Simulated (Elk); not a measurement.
# ScNb: what the settings do to the optical spectrum

Settings are changed, step by step, from a base run on ScNb.

Calculated with Elk 11.2.3 (patched build); DFT, PBEsol, all-electron APW+lo, Dirac cores, scalar-relativistic bands, independent-particle optical response without local fields.

**1. Set-up**

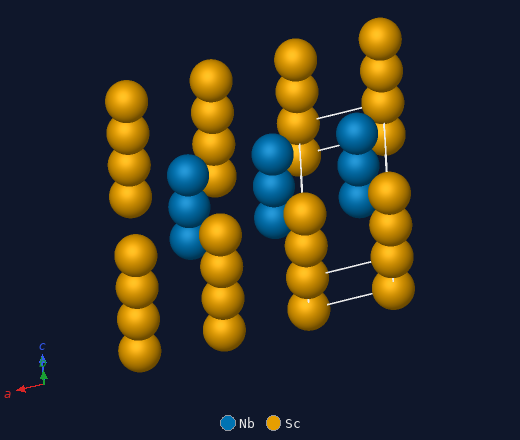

The cell as given, from a free direction (niobium blue, scandium orange). 3×3×1 cells are drawn. Some periodic images of atoms are drawn too.

**2. Ground state**

The self-consistent density comes first; it also tells whether there is a gap, which decides the occupations and the need for a Drude term.

This step: DFT, PBEsol, all-electron APW+lo, Dirac cores, scalar-relativistic bands, ground state (Elk 11.2.3 (patched build)).

elk.in

```
tasks
  0
  120

xctype
  22

nempty
  10

lorbcnd
  .true.

rgkmax
  7.0

swidth
  0.0018375

maxscl
  100

epsengy
  1e-05

sppath
  './'

avec
  5.7932282382 0.0000000000 0.0000000000
  -2.8966141191 5.0170828240 0.0000000000
  0.0000000000 0.0000000000 9.5850575110

atoms
  2
  'Nb.in'
  1
  0.3333333333 0.6666666667 0.5000000000   0.000 0.000 0.000
  'Sc.in'
  1
  0.0000000000 0.0000000000 0.0000000000   0.000 0.000 0.000

ngridk
  11 11 6

vkloff
  0.0500 0.1500 0.2500
```

Command:

```console
$ OMP_NUM_THREADS=2 elk
```

Numbers of over 12 decimals in the logs are rounded to 6 here.

The program printed:

```text
┌─────────────────────────┐
│ Elk code version 11.2.3 │
└─────────────────────────┘

All units are atomic (Hartree, Bohr, etc.)

┌─────────────────────────────────────────────────┐
│ Ground-state run starting from atomic densities │
└─────────────────────────────────────────────────┘

Lattice vectors :
   5.793228238       0.000000000       0.000000000
  -2.896614119       5.017082824       0.000000000
   0.000000000       0.000000000       9.585057511

Reciprocal lattice vectors :
   1.084574101      0.6261791491      -0.000000000
[...]
Charges :
 core                        :    38.00000000
 valence                     :    24.00000000
 interstitial                :    3.689239811
 muffin-tins (core leakage)
  species : 1 (Nb)
   atom 1                    :    39.10473795     (  0.5987751024E-06)
  species : 2 (Sc)
   atom 1                    :    19.20602224     ( -0.2162523387E-06)
 total in muffin-tins        :    58.31076019
 total calculated charge     :    61.99984349
 total charge                :    62.00000000
 error                       :   0.1565055124E-03

┌──────────────────────────────┐
│ Self-consistent loop stopped │
└──────────────────────────────┘

Wrote STATE.OUT
[key lines of the parts left out:]
total energy                :     -4581.6938531613
```

It took 3.4 min on 2 threads of Arm Neoverse V2, shared host; peak memory 0.2 GiB; 6.8 min of CPU time.

Numbers from this step:

* total energy: -4582 Ha
* Fermi energy: 7.922 eV
* DOS at the Fermi level: 1.992 states/eV/cell

There are states at the Fermi level within the smearing, so the occupations stay smeared and the carriers get a Drude term.

**3. Independent particles**

With the density converged, the vertical transitions are summed over the zone.

This step: DFT, PBEsol, all-electron APW+lo, Dirac cores, scalar-relativistic bands, independent-particle optical response without local fields (Elk 11.2.3 (patched build)).

elk.in: that of step 2 with these lines changed.

```diff
@@ -1,4 +1,10 @@
 tasks
-  0
-  120
+  121
+
+optcomp
+  1 1
+  3 3
+
+intraband
+  .true.
 
@@ -17,9 +23,7 @@
 swidth
-  0.0018375
+  0.0110248
 
-maxscl
-  100
-
-epsengy
-  1e-05
+wplot
+  400 100 0
+  0.0 0.91873
```

Command:

```console
$ OMP_NUM_THREADS=2 elk
```

The program printed:

```text
┌─────────────────────────────────┐
│ Elk code version 11.2.3 started │
└─────────────────────────────────┘

Info(readinput): the functional depends on the density's gradient
 muffin-tin radial points multiplied by    2.00000
 (not where nrmtscf is given)

┌────────────────────┐
│ Current task : 121 │
└────────────────────┘

Info(findsymcrys): atomic basis shift (lattice) :
  0.6666666667      0.3333333333      0.5000000000
See GEOMETRY.OUT for new atomic positions

Info(dielectric):
 dielectric tensor written to EPSILON_ij.OUT
 optical conductivity written to SIGMA_ij.OUT
 plasma frequency written to PLASMA_ij.OUT
 for components
  i = 1, j = 1
  i = 3, j = 3

┌──────────────────┐
│ Elk code stopped │
└──────────────────┘
```

The job ended after 2.8 s (2 threads; peak memory 0.03 GiB).

Numbers from this step:

| Item | Value |
| --- | --- |
| centre of weight of the strongest loss peak in the window | 16.83 eV |
| Drude plasma energy, first axis | 4.322 eV |

The Im ε has structure finer than the step of the table below, so its rows give means over 2 eV, whole bins alone (the curve runs from 0.312 to 23.6 eV). Peaks (eV: height): E ∥ x 7.6: 3.34, 9.6: 2.76; E ∥ z 9.5: 2.30.

Sum at mesh points, not converged in k. Table of Im ε by photon energy; means over each step:

```tsv
photon energy (eV)	E ∥ x	E ∥ z
2	25.0	27.7
4	11.2	10.4
6	3.89	4.15
8	2.58	2.17
10	2.35	2.04
12	1.35	1.45
14	0.877	1.01
16	0.533	0.616
18	0.318	0.338
20	0.229	0.252
22	0.167	0.169
```

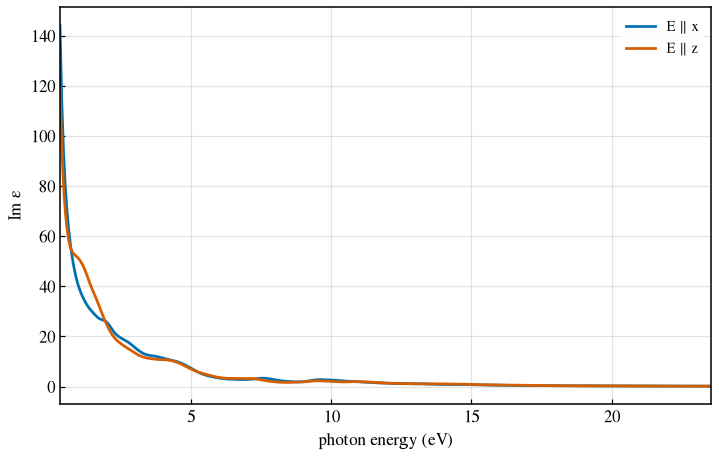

Im ε, plotted against photon energy.

**4. Broadening, 0.05 eV**

In Elk the same width broadens the lines, damps the carriers and smears the Fermi surface, so the Drude weight can move with it.

elk.in: that of step 3 with these lines changed.

```diff
@@ -23,3 +23,3 @@
 swidth
-  0.0110248
+  0.0018375
```

Command:

```console
$ OMP_NUM_THREADS=2 elk
```

The program printed:

```text
┌─────────────────────────────────┐
│ Elk code version 11.2.3 started │
└─────────────────────────────────┘

Info(readinput): the functional depends on the density's gradient
 muffin-tin radial points multiplied by    2.00000
 (not where nrmtscf is given)

┌────────────────────┐
│ Current task : 121 │
└────────────────────┘

Info(findsymcrys): atomic basis shift (lattice) :
  0.6666666667      0.3333333333      0.5000000000
See GEOMETRY.OUT for new atomic positions

Info(dielectric):
 dielectric tensor written to EPSILON_ij.OUT
 optical conductivity written to SIGMA_ij.OUT
 plasma frequency written to PLASMA_ij.OUT
 for components
  i = 1, j = 1
  i = 3, j = 3

┌──────────────────┐
│ Elk code stopped │
└──────────────────┘
```

It took 2.7 s on 2 threads; peak memory 0.03 GiB; 5.7 s of CPU time.

Read-outs, printed or worked out from the files:

```
centre of weight of the strongest loss peak in the window : 16.82 eV
Drude plasma energy, first axis                           : 3.586 eV
```

The Im ε, E ∥ x has structure finer than the step of the table below, so its rows give means over 1 eV, whole bins alone (the curve runs from 0.312 to 23.6 eV). Peaks (eV: height): base run 7.6: 3.34, 9.6: 2.76; broadening, 0.05 eV 1.9: 35.8.

The runs together, line E ∥ x. The Im ε, E ∥ x by photon energy; means over each step:

```tsv
photon energy (eV)	base run	broadening, 0.05 eV
1	43.8	42.6
2	24.5	26.0
3	15.6	15.7
4	11.3	11.7
5	7.24	7.31
6	3.49	2.77
7	2.93	2.64
8	2.69	2.76
9	2.11	1.86
10	2.54	2.75
11	1.83	1.80
12	1.31	1.22
13	1.09	1.09
14	0.835	0.744
15	0.726	0.727
16	0.516	0.460
17	0.399	0.359
18	0.316	0.281
19	0.249	0.204
20	0.234	0.213
21	0.202	0.181
22	0.165	0.135
23	0.145	0.113
```

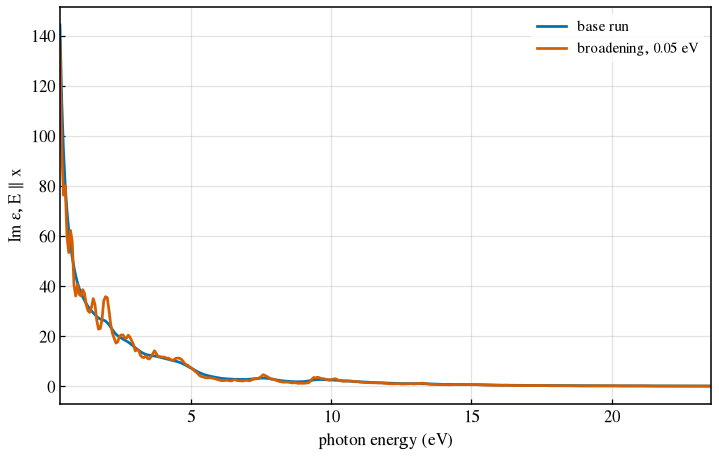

Im ε, E ∥ x against photon energy.

The Drude plasma energy along the first axis goes from 4.32 to 3.59 eV and the centre of weight of the strongest loss peak stays at 16.8 eV, at about the same cost with the bands' step included (this step alone took 2.7 s, against 2.8 s).

**5. A changed input**

In this try the input is made faulty on purpose, to show what that does.

elk.in: that of step 4 with these lines changed.

```diff
@@ -4,4 +4,3 @@
 optcomp
-  1 1
-  3 3
+  1 4
 
@@ -23,3 +22,3 @@
 swidth
-  0.0018375
+  0.0110248
```

Command:

```console
$ OMP_NUM_THREADS=2 elk
```

The program printed:

```text
┌─────────────────────────────────┐
│ Elk code version 11.2.3 started │
└─────────────────────────────────┘

Error(readinput): invalid optcomp : 1 4 1
```

Elapsed: 0.02 s, on 2 threads; peak memory 0.03 GiB.

The run ended with an error.

The program's message: “Error(readinput): invalid optcomp : 1 4 1”

The fault put into the input: a tensor index that doesn't exist.

The cure is to go back to the base run's input.

**6. Results**

| Property | Result |
| --- | --- |
| Drude plasma energy, first axis | 4.32 eV |
| centre of weight of the strongest loss peak in the window, first axis | 16.8 eV |

The Drude plasma energy along the first axis moves in “broadening, 0.05 eV” (-17 %). Along x the bare Drude plasma energy is 4.3 eV; Re ε first rises through zero at 1.09 eV, far lower, because interband transitions screen the carriers. Im ε is 37 there, so the loss peak at that energy is weak. The carriers' damping of 0.3 eV is typed, not computed; at 0.8 eV the carriers give 20 % of Im ε along the first axis; the rest comes from the sum over bands, which at low energy also holds close bands and the noise of the mesh. The curves end at 24 eV, about where the summed bands run out. In the base run the sum runs over mesh points 0.22 Å⁻¹ apart with no interpolation, so peaks are partly noise of the mesh, and the Drude plasma energy, a sum over the Fermi surface, isn't converged. Besides steps told in other documents, this task had 2 runs with a known fault of program or setting; those not told in a step above aren't shown.

[Machine, clock and banner lines and Python warnings are left out of the logs.]

[Logs are printed without paths, hosts, clocks, repeated set-up lines and the standing remarks that a program may print on its own settings, such as how far it seeks lower states.]

[Hosts, paths, dates, database ids (printed as entryN), source tags and the programs' standing remarks are cut or masked in the printed files.]
